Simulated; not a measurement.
# Single-point calculation of Si

- system: Si (2 atoms in the cell)
- method: DFT LDA, scalar-relativistic, plane waves, PAW, no spin polarisation

The structure derives from a Materials Project entry. Figures and captions count atoms from 1; the log counts them from 0 in places.

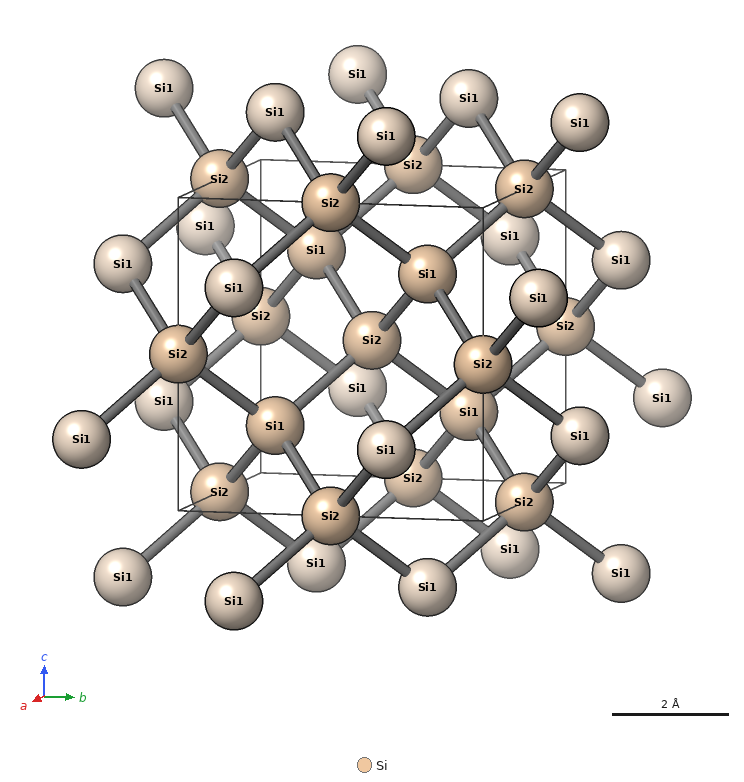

Fig. 1: The structure as given in the input (ball-and-stick view of the cell 4 times as large as that of the calculation, set on its symmetry axes, seen slightly off an axis; neighbours outside the cell are drawn fainter; atoms are numbered from 1 in the order of the input). Near neighbours in the crystal (not all of them lie inside the picture): Si has 4 Si at 2.36 Å.

**Key numbers**

```csv
quantity,value
outcome,converged
space group (tolerance 0.01 Å),Fd-3m (227)
electrons treated,8
free energy,−1217.2646 eV
Fermi energy,6.285 eV
gap on the k-point mesh,0.61 eV
pressure,−2.06 GPa
largest force (length of the vector),under 0.001 eV/Å
hardware,"4 threads of Intel Xeon (Granite Rapids), 32 GiB of memory available, shared host"
peak memory,0.29 GiB
```

**Input file**
```yaml
crystal:
  lattice:
    - [0.0, 2.72185119, 2.72185119]
    - [2.72185119, 0.0, 2.72185119]
    - [2.72185119, 2.72185119, 0.0]
  atoms:
    - { symbol: Si, position: [0.75, 0.75, 0.75] }
    - { symbol: Si, position: [0.5, 0.5, 0.5] }
basis:
  ecutwfc: 420
kpoints:
  mp_grid: { grid: [6, 6, 6] }
hamiltonian:
  xc: lda
scf:
  occupations: { method: gaussian, width: 0.1 }
output:
  forces: true
  stress: true
  eigenvalues: true
```

Launch command:
```bash
dft run input.yaml --threads 4 --pin off --max-ram 10240MiB --backend cpu --events-out ev --progress --plain --runs-dir out
```

**The program's output**
```
Engine: dft, x86_64-unknown-linux-gnu
Pseudopotentials: kind: paw
Pseudopotential: Si, paw, valence charge 4, recommended cutoff 420 eV (normal), Si.paw
Functional definition: SPW92
  exchange = slater_x
  correlation = pw_c
Crystal: 2 atoms, lattice volume = 40.330 Å³
Basis set: ecut = 420 eV, 749 PW (Γ)
Bands: 8, of which v1, the nominal top of the filled ones, is band 4 counted from 1 (3 counted from 0)
Symmetry: 48 space group operations
Space group: Fd-3m (ITA 227), of the structure as read, at distance tolerance 3.4e-5 Å
k-points: 16 of 216
Non-local potential: Si, projectors of the file, l = 0: 2, l = 1: 2, l = 2: 2
PAW form: soft (Blöchl's): semilocal exchange-correlation on the pseudo side does not see the compensation charge
PAW frozen core: Si, regenerated for the run's functional, and the local potential with it (the file was generated under x = pbe(κ = 0.804, μ = 0.2195149727645171), c = pbe(β = 0.06672455060314922))
PAW one-centre angular grid: Si, 110 points (default); XC on 64 Gauss nodes
Initial density: superposition of atomic densities (neutral atoms: chi_scale 0, normalization atom), corrected by the library's trained network
Initial wavefunctions: pseudopotential atomic-orbital guess
Functional: x = slater, c = lda
SCF iter   1: F=—  HF=-1217.265494 eV  |F-HF|=—  |Δ(HF+E_count)|=         —  Δρ=4.05e-3  dr2=3.97e-3  ethr=1.77e-3  ⟨swp⟩=5.6  Hψ=1092  notcnv=0
preconditioner: auto → none  [insulator: Δε(μ)=0.624 eV  Ē_g=9.373 eV  σ=0.100 eV  W_gap=1.00  n_scr=8 (ndim 8)  ℏωp=16.5 eV  f_vac=0.000  D(μ)=0.00/eV (n_scr^D=0)  ε∞_Penn≈4.1]
SCF iter   2: F=—  HF=-1217.264821 eV  |F-HF|=—  |Δ(HF+E_count)|=   6.72e-4  Δρ=1.87e-3  dr2=8.27e-4  ethr=4.96e-5  ⟨swp⟩=1.4  Hψ=277  notcnv=0
SCF iter   3: F=—  HF=-1217.264652 eV  |F-HF|=—  |Δ(HF+E_count)|=   1.69e-4  Δρ=8.26e-5  dr2=2.29e-6  ethr=1.03e-5  ⟨swp⟩=1.4  Hψ=153  notcnv=0
SCF iter   4: F=—  HF=-1217.264650 eV  |F-HF|=—  |Δ(HF+E_count)|=   1.85e-6  Δρ=1.87e-5  dr2=1.45e-7  ethr=2.86e-8  ⟨swp⟩=2.1  Hψ=192  notcnv=0
iter 5 did not close the SCF: its close was put off for the readings that it lacked (scf_convergence_deferred on its scf_iter line)
SCF iter   5: F=-1217.264650 eV  HF=-1217.264650 eV  |F-HF|=3.98e-9  |Δ(HF+E_count)|=   4.90e-8  Δρ=6.09e-6  dr2=1.03e-8  ethr=1.81e-9  ⟨swp⟩=2.0  Hψ=192  notcnv=0
SCF iter   6: F=-1217.264650 eV  HF=-1217.264650 eV  |F-HF|=1.59e-12  |Δ(HF+E_count)|=   2.61e-9  Δρ=1.62e-7  dr2=5.31e-12  ethr=1.28e-10  ⟨swp⟩=2.0  Hψ=420  notcnv=0
SCF 1 converged in 6 iterations: F = -1217.264650 eV  dr2 = 5.31e-12
  greatest PAW one-centre occupation: 0.638 electrons in one spin orbital (limit 2), on the Si atom at site 1 (counted from 0), in its partial waves of l = 0
```

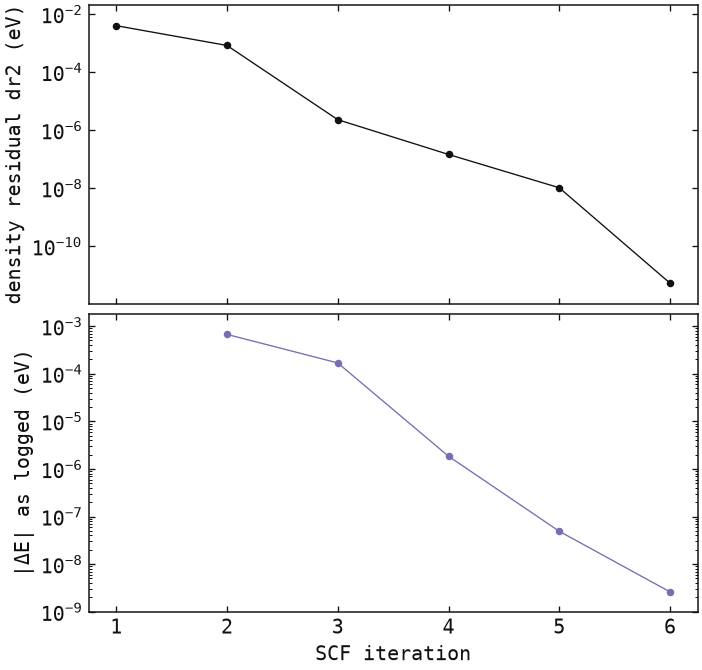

Fig. 2: Convergence of the self-consistent field: density residual dr2 and size of the energy change against the SCF iteration. The residual falls at every step.

```
SCF converged after 6 iterations
Free energy (F): -1217.264650 eV
Harris-Foulkes:  -1217.264650 eV  (|F-HF|=1.59e-12)
Internal energy: -1217.264650 eV  (E = F + TS)
E sigma→0 (E₀):  -1217.264650 eV
Entropy (-TS):   -0.000000 eV (-0.000 meV/atom)
Fermi energy:    6.284612 eV
--- Per-component energies (eV) ---
  E_band       = 7.465347
  E_kinetic    = 80.806238
  E_local      = -57.396309  (includes V_loc(G=0)·N_el)
  E_nonlocal   = 53.924404
  E_hartree    = 15.019231
  E_xc         = -109.506591
  E_vxc        = -94.135773  (∫ρ·V_xc dr)
  E_paw        = -972.294336  (= ΣΔE_a)
  E_vpaw       = -5.771698  (= ΣTr[D̂ρ^β])
  E_aug_tail   = 0.000012  (compensation charges beyond the density's cutoff)
  E_ewald      = -227.985960
  E_core_change = 0.168661  (= ΣΔE_core)
  E_smearing   = -0.000000  (= −TS)
  E_closure    = 0.000000  (closes the sum)
  Σ components = -1217.264650   (vs F -1217.264650, Δ=0.00e0)
--- Forces (eV/Å), atoms counted from 1 ---
  atom   1  Si     0.00000000    -0.00000000    -0.00000000
  atom   2  Si    -0.00000000     0.00000000     0.00000000
  max |Σ_I F_I| component: 1.85e-17 eV/Å
--- Stress (GPa, compression-positive) ---
       -2.059014       0.000000      -0.000000
        0.000000      -2.059014      -0.000000
       -0.000000       0.000000      -2.059014
  P = ⅓ Tr σ = -2.0590 GPa (-20.590 kbar)
--- Band table (eV; the first three rows and the last of 16) ---
  k-point 0: bands = ["-5.9335", "5.9849", "5.9849", "5.9849", "8.5038", "8.5038", "8.5038", "9.0834"]
  k-point 1: bands = ["-5.5744", "3.5892", "5.5366", "5.5366", "8.2116", "9.1461", "9.1461", "11.2254"]
  k-point 2: bands = ["-4.5645", "0.6494", "4.9911", "4.9911", "7.6037", "9.4433", "9.4433", "13.6263"]
  k-point 15: bands = ["-1.6963", "-1.6963", "2.3440", "2.3440", "8.6430", "8.6430", "12.6312", "12.6312"]
```

Timing: the LDA single point behind this (2 atoms in its input) took 0.2 s (wall time) on 4 threads of Intel Xeon 6975P-C (Granite Rapids). The machine was shared, and the program was a development build.
